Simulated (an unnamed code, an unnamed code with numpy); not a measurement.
# GaSb: strain of the first free axis against imposed strain, fitted and tested on a withheld row

The database entry behind the starting cell differs from later determinations by our own check (about 0.4 % long), so it need not match the best structure at ambient conditions.

System: GaSb, 1 Ga and 1 Sb in the cell. From the study “GaSb under biaxial strain, [111] free”.

Method: DFT r2SCAN, spin-orbit coupling, plane waves, PAW; PAW set soft_1 (unnamed code). Settings shared by all rows: cutoff 500 eV, 8×8×8 k-mesh, Gaussian occupations. Under compression the gap changes by +60 meV for each per cent of compression (line through 5 points, worst residual 7 meV). Semilocal functionals usually give gaps that are too small, and light masses that are too light along with them.

In-plane strain imposed, axis [111] free; members whose band edges left the searched points are left out, since their least gap was not located.

Results; the value marked ? is withheld:

| imposed strain | strain of the first free axis |
| --- | --- |
| -0.02 | 0.00909 |
| -0.015 | 0.00666 |
| -0.01 | ? |
| -0.005 | 0.00222 |
| 0 | 0.00000 |
| 0.005 | -0.00222 |

**Question.** Choose a law, fit it, and give the withheld strain of the first free axis (imposed strain = -0.01).

**Law.** Within linear elasticity a free axis answers in proportion to the imposed strain x; a constant takes up the residual stress of the start and a quadratic term the anharmonic part. In symbols, η = c0 + c1 x + c2 x².

**Fit.** Least squares on 5 rows gives c0 = -2.2500e-5, c1 = -0.43875 and c2 = 0.75.

| imposed strain | computed | fit | computed − fit |
| --- | --- | --- | --- |
| -0.02 | 0.00909 | 0.009052 | 0.000038 |
| -0.015 | 0.00666 | 0.006727 | -0.000067 |
| -0.005 | 0.00222 | 0.002190 | 0.000030 |
| 0 | 0.00000 | -0.000023 | 0.000023 |
| 0.005 | -0.00222 | -0.002197 | -0.000023 |

The ratio is c1 = -0.439.

**Prediction.** At imposed strain = -0.01 the law predicts 0.004440. The computed value is 0.00444, within one unit of its last digit of the prediction. The row lies between fitted rows, so this is an interpolation. The miss is of the size of the rounding of the printed values.

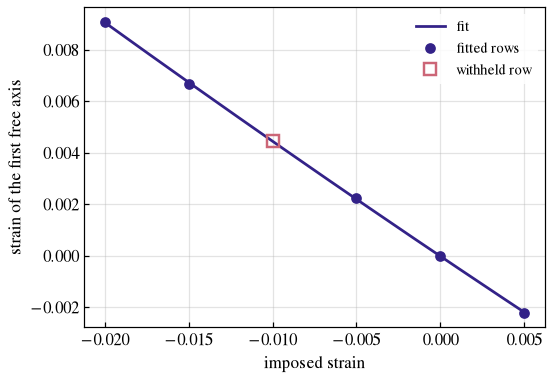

The rows, the fitted law and the withheld row.

Measured cost of this study's runs, whether or not they are used above (unnamed code, r2SCAN, spin-orbit, GaSb, 2 atoms, cutoff 500 eV), all on 4 threads of Intel Xeon at 2.50GHz (Skylake/Cascade Lake), shared host:

| run | k-mesh | dense mesh | runs | wall time |
| --- | --- | --- | --- | --- |
| SCF | 6×6×6 | – | 1 | 11 s |
| cell relaxation | 8×8×8 | – | 2 | 36 to 70 s each |
| SCF | 8×8×8 | – | 1 | 17 s |
| SCF, dense-mesh levels and bands, from a saved state | 8×8×8 | 12×12×12 | 9 | 47 s to 1.8 min each |
| SCF and states at listed k-points, from a saved state | 8×8×8 | – | 10 | 21 to 96 s each |
| relaxation of atoms | 8×8×8 | – | 13 | 2 to 2.6 min each |

Each time is that of one step. Some steps read the files of earlier runs, which need not all be listed here.

[Hosts, paths, dates, database ids (printed as entryN), source tags and the programs' standing remarks are cut or masked in the printed files.]
